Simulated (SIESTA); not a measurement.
**ZnSe: 7 runs along one coordinate**

System: ZnSe (F-43m, 2 atoms in the cell).
Method: Kohn-Sham DFT of a periodic cell, PBEsol, spin-orbit coupling, PseudoDojo 0.4 standard NC, numerical atomic orbitals (SIESTA 5.4.2).

The 7 runs differ only in the geometry, by an even scaling of the cell at fixed fractional positions. The structure derives from an entry of the Crystallography Open Database.

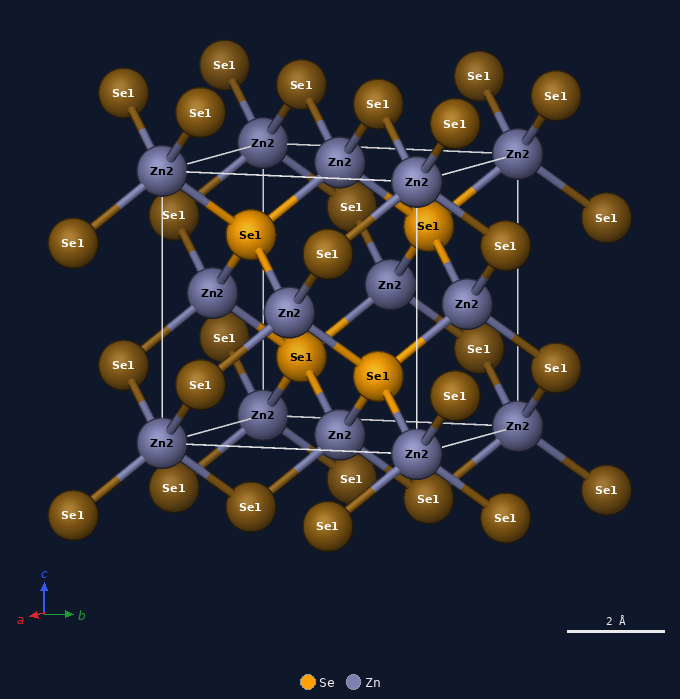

Figure 1. The structure of run 4 (ball-and-stick view of the cell 4 times as large as that of the calculation, set on its symmetry axes, seen slightly off an axis; neighbours outside the cell are drawn fainter; atoms are numbered from 1 in the order of the input).

## Input of run 4
```
SystemName                      Stilleite
SystemLabel                     ZnSe
NumberOfSpecies                 2
NumberOfAtoms                   2
%block ChemicalSpeciesLabel
  1  34 Se
  2  30 Zn
%endblock ChemicalSpeciesLabel

LatticeConstant                 1.0 Ang
%block LatticeVectors
     0.0000000000     2.8338000000     2.8338000000
     2.8338000000     0.0000000000     2.8338000000
     2.8338000000     2.8338000000     0.0000000000
%endblock LatticeVectors
AtomicCoordinatesFormat         Fractional
%block AtomicCoordinatesAndAtomicSpecies
     0.7500000000     0.7500000000     0.7500000000  1  Se
     0.0000000000     0.0000000000     0.0000000000  2  Zn
%endblock AtomicCoordinatesAndAtomicSpecies

%block kgrid.MonkhorstPack
    6   0   0  0.0
    0   6   0  0.0
    0   0   6  0.0
%endblock kgrid.MonkhorstPack
XC.Functional                   GGA
XC.Authors                      PBEsol
PAO.BasisSize                   DZP
PAO.EnergyShift                 0.002 Ry
Mesh.Cutoff                     800 Ry
Spin                            spin-orbit
%block DM.InitSpin
    1   0.000     0.00     0.00
    2   0.000     0.00     0.00
%endblock DM.InitSpin
WriteOrbMom                     true
OccupationFunction              FD
ElectronicTemperature           0.05 eV
MaxSCFIterations                120
SCF.MustConverge                false
SCF.Mixer.Method                Pulay
SCF.Mixer.Weight                0.25
SCF.Mixer.History               8
SCF.DM.Tolerance                5.0e-05
SCF.H.Tolerance                 1.0e-03 eV
WriteForces                     true
Charge.Mulliken                 end
```

Command:
```bash
siesta ZnSe.fdf > ZnSe.out 2>&1
```

Lattice vectors (Å) and fractional positions of run 4:
```
   0.000000    2.833800    2.833800
   2.833800    0.000000    2.833800
   2.833800    2.833800    0.000000
Se  0.750000  0.750000  0.750000
Zn  0.000000  0.000000  0.000000
```

Run 2 differs from it as follows:
```diff
-     0.0000000000     2.8338000000     2.8338000000
-     2.8338000000     0.0000000000     2.8338000000
-     2.8338000000     2.8338000000     0.0000000000
+     0.0000000000     2.7955007105     2.7955007105
+     2.7955007105     0.0000000000     2.7955007105
+     2.7955007105     2.7955007105     0.0000000000
```

## Results, with one run withheld

| run | volume per atom (Å³) | free energy per atom, from the lowest run given (meV) | pressure (GPa) | gap on the mesh (eV) |
| --- | --- | --- | --- | --- |
| 1 | 21.391 | 27.21 | 6.07 | 1.97 |
| 2 | 21.846 | ? | ? | ? |
| 3 | 22.301 | 3.83 | 2.24 | 1.72 |
| 4 | 22.757 | 0.00 | 0.49 | 1.60 |
| 5 | 23.212 | 0.72 | −0.94 | 1.49 |
| 6 | 23.667 | 5.15 | −2.14 | 1.38 |
| 7 | 24.122 | 12.85 | −3.29 | 1.27 |

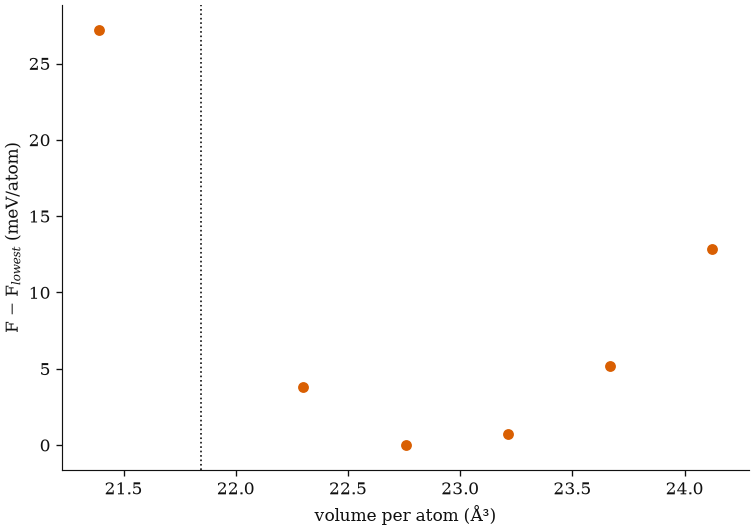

Figure 2. Free energy per atom of the runs given; the dotted line marks run 2.

What should run 2 give?

A cubic polynomial in V^(−2/3) (the Birch–Murnaghan form), fitted to the 6 runs given, misses them by at most 0.05 meV per atom. With x = V^(−2/3) − 0.12408 Å⁻², it reads F = −0.17873 + 172.32 x + 7.7569e+05 x² + 6.9666e+06 x³ (meV per atom). At run 2 it gives 12.60 meV per atom, and the run itself gives 12.84. The slope of the fit gives a pressure −dF/dV of 4.07 GPa there, and the run prints 4.11 GPa. The fit has its minimum at 22.910 Å³ per atom, where V d²F/dV² gives 73.9 GPa: the bulk modulus at this level, since symmetry fixes the shape and the positions. The gap on the mesh goes, without turning, from 1.97 eV in run 1 to 1.27 eV in run 7; run 2 has 1.84 eV. These are gaps of this functional on this mesh, which can miss the band edges; they aren't the measured gap.

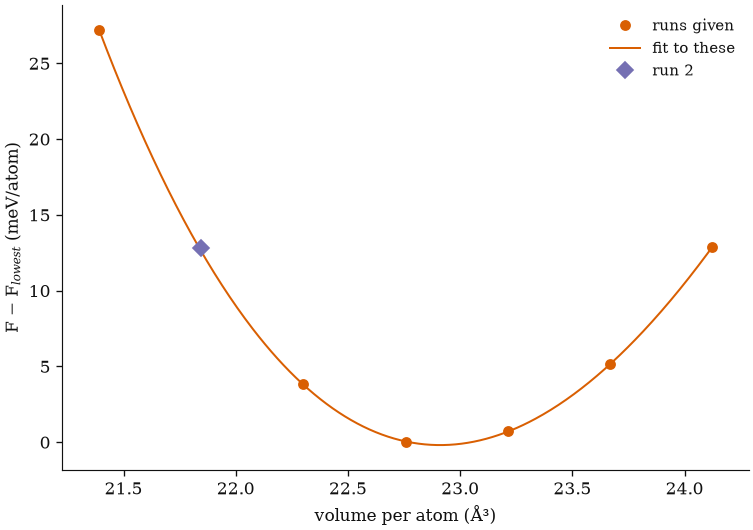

Figure 3. The fit and the withheld run.

## Some lines of the output (run 2)
```
[...]
outcell: Cell volume (Ang**3)        :     43.6927
stepf: Fermi-Dirac step function
siesta: Etot    =     -8970.586095
siesta: FreeEng =     -8970.586106
        iscf     Eharris(eV)        E_KS(eV)     FreeEng(eV)     dDmax    Ef(eV) dHmax(eV)
siesta: E_KS(eV) =            -8978.8738
siesta: E_KS - E_eggbox =     -8978.8738
siesta: Etot    =     -8978.873771
siesta: FreeEng =     -8978.873771
siesta:         Fermi =      -3.040900
siesta: Cell volume =         43.692693 Ang**3
    Orbital volume contribution        =           1.366412 eV
```

Notes on the run: initDM: WARNING: atom 2 has a closed-shell and cannot be polarized. Points of doubt noted for this run: valence orbitals made in semicore potential. With a small basis of atomic orbitals these values can differ much from converged plane-wave results.

Time and hardware: 7 timed runs behind this (PBEsol single point with spin-orbit coupling; inputs of 2 atoms) took 57 to 64 s of wall time each (median 59 s), on one thread of Arm Neoverse V1. Launch command of the longest: `siesta < ZnSe.fdf > ZnSe.out 2>&1`. The hosts were shared with other jobs.
